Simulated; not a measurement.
AlN (P6_3mc): refractive index against wavelength

The refractive index of AlN (P6_3mc) along x below the direct gap (4.21 eV on the mesh) is read from one computed spectrum, n = √(Re ε). x, y and z are the Cartesian axes of the input cell.

Cell: a, b, c = 3.113, 3.113, 4.981 Å (primitive vectors), 4 atoms.

Method: PBE, independent particles, k-mesh 12×12×6 with interpolation inside its cells, Gaussian parameter 0.1 eV.

Launch of the response step: `dft run input.yaml --threads 4 --pin off --max-ram 8192MiB --backend cpu --events-out ev --progress --plain --runs-dir out`. The run took 14 s, on 4 threads of Arm Neoverse V1, with other jobs on the host.

| wavelength (nm) | photon energy E (eV) | n |
| --- | --- | --- |
| 1310 | 0.946 | 2.1528 |
| 1064 | 1.165 | 2.1582 |
| 850 | 1.459 | 2.1675 |
| 700 | 1.771 | 2.1800 |
| 633 | 1.959 | 2.1890 |
| 532 | 2.331 | ? |
| 450 | 2.755 | 2.2414 |

In the single-oscillator model n² − 1 = E₀E_d/(E₀² − E²), so 1/(n² − 1) = E₀/E_d − E²/(E₀E_d) is linear in E².

Working, on the rows shown:

| x = E² (eV²) | y = 1/(n² − 1) |
| --- | --- |
| 0.895757 | 0.275137 |
| 1.35784 | 0.273386 |
| 2.12762 | 0.270412 |
| 3.13716 | 0.266496 |
| 3.83641 | 0.263732 |
| 7.59115 | 0.248517 |

Means: x̄ = 3.1577, ȳ = 0.26628. Σ(x − x̄)(y − ȳ) = -0.1176, Σ(x − x̄)² = 29.53. Slope = -0.1176 / 29.53 = -0.003981; intercept = ȳ − slope · x̄ = 0.27885. Turned back into n, the line misses the rows shown by at most 0.00051.

Task: What does the fit predict for the withheld row, and how well does it do?

Result: At x = 5.4314 the line gives y = 0.25723, that is 2.2108. The run gave 2.2103, so the interpolation is off by 0.00049, 0.6 % of the range in the table.

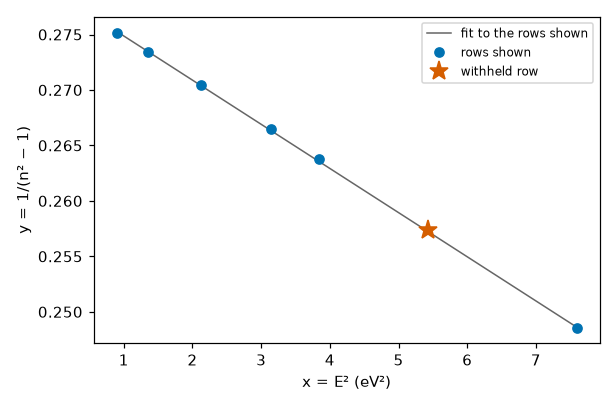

Refitted with all rows, the slope is -0.003973 and the intercept 0.27884. These give E₀ = √(intercept/−slope) = 8.38 eV and E_d = E₀/intercept = 30.0 eV; E₀ is 2.0 times the direct gap. The electronic limit at long wavelengths, without lattice vibrations, is n = √(1 + 1/intercept) = 2.142. The cell comes from an older database entry, whose edges can be off by a per cent or so. Excitons are left out and so are local fields; PBE gaps are as a rule too small.
